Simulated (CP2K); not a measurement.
# PBE0/def2-SVPD run of CH6Ge (methyl germane)

Wanted: a single-point energy of CH6Ge (methyl germane). 

The results are computed with CP2K 2026.2.

5 further runs of the same task are left out: 5 that didn't finish.

**1. The molecule**

The species is CH6Ge (8 atoms), meant as a singlet with charge 0. As SMILES, `[CH3][GeH3]`. The coordinates come from a PBE0-D4/def2-TZVP relaxation.

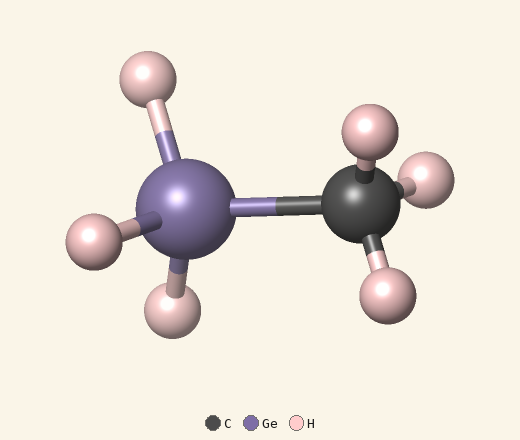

The structure, seen from a chosen angle (carbon dark grey, germanium purple, hydrogen pink).

**2. The energy at PBE0/def2-SVPD**

File molecule.xyz:

```xyz
8

C     -0.310900     0.190300    -0.971400
Ge     0.296900    -0.181900     0.846700
H     -1.380100     0.404200    -0.976500
H      0.218800     1.052200    -1.378400
H     -0.124600    -0.669400    -1.616000
H      0.030700     1.028200     1.760100
H      1.807100    -0.479600     0.857700
H     -0.445700    -1.401200     1.422100
```

File run.inp:

```
&GLOBAL
    PROJECT_NAME run
    RUN_TYPE ENERGY
    PRINT_LEVEL MEDIUM
&END GLOBAL

&FORCE_EVAL
    METHOD QUICKSTEP
    &DFT
        BASIS_SET_FILE_NAME ./def2_svpd.basis
        POTENTIAL_FILE_NAME POTENTIAL
        &QS
            METHOD GAPW
            EPS_DEFAULT 1.0E-10
        &END QS
        &MGRID
            CUTOFF 280
            REL_CUTOFF 50
            NGRIDS 4
        &END MGRID
        &POISSON
            PERIODIC NONE
            POISSON_SOLVER MULTIPOLE
        &END POISSON
        &SCF
            SCF_GUESS ATOMIC
            EPS_SCF 1.0E-06
            MAX_SCF 40
            &OT
                MINIMIZER CG
                PRECONDITIONER FULL_SINGLE_INVERSE
                LINESEARCH 3PNT
            &END OT
            &OUTER_SCF
                EPS_SCF 1.0E-06
                MAX_SCF 10
            &END OUTER_SCF
        &END SCF
        &XC
            &XC_FUNCTIONAL
                &HYB_GGA_XC_PBEH
                &END HYB_GGA_XC_PBEH
            &END XC_FUNCTIONAL
            ! exact exchange
            &HF
                FRACTION 0.25
                &SCREENING
                    EPS_SCHWARZ 1.0E-10
                &END SCREENING
                &MEMORY
                    MAX_MEMORY 1050
                &END MEMORY
            &END HF
        &END XC
        &PRINT
            &MOMENTS
                PERIODIC F
                REFERENCE COM
                MAX_MOMENT 1
            &END MOMENTS
            &MO_CUBES
                NLUMO 5
                NHOMO -1
                WRITE_CUBE F
            &END MO_CUBES
            &LOWDIN ON
            &END LOWDIN
            &HIRSHFELD OFF
            &END HIRSHFELD
        &END PRINT
    &END DFT
    ! structure
    &SUBSYS
        &CELL
            ABC 11.8 11.1 12
            PERIODIC NONE
        &END CELL
        &TOPOLOGY
            COORD_FILE_NAME molecule.xyz
            COORD_FILE_FORMAT XYZ
            &CENTER_COORDINATES
            &END CENTER_COORDINATES
        &END TOPOLOGY
        &KIND C
            BASIS_SET def2-SVPD
            POTENTIAL ALL
            LEBEDEV_GRID 194
            RADIAL_GRID 100
        &END KIND
        &KIND Ge
            BASIS_SET def2-SVPD
            POTENTIAL ALL
            LEBEDEV_GRID 194
            RADIAL_GRID 100
        &END KIND
        &KIND H
            BASIS_SET def2-SVPD
            POTENTIAL ALL
            LEBEDEV_GRID 194
            RADIAL_GRID 100
        &END KIND
    &END SUBSYS
&END FORCE_EVAL
```

The run is started by

```console
$ OMP_NUM_THREADS=1 cp2k.psmp -i run.inp -o run.out
```

Q: Predict the results. Wanted: total energy; dipole moment; HOMO energy; LUMO energy; HOMO–LUMO gap.

Computed results:

Level: PBE0/def2-SVPD.

| quantity | value |
| --- | --- |
| total energy | -2118.10640 Eh |
| dipole moment | 0.71 D |
| HOMO energy | -8.97 eV |
| LUMO energy | 0.38 eV |
| HOMO–LUMO gap | 9.35 eV |

What this shows: The measured dipole moment is 0.64 D (NIST CCCBDB); the computed value is 0.07 D (10 %) too high.

**Sources of the measured values.**

From NIST CCCBDB, for the gas: dipole moment 0.64 D.

Run time: the CP2K run behind this (8 atoms in its input) took 16 min on one thread of AMD EPYC 9R45 (Zen 5). The host was shared, so the time is rough.
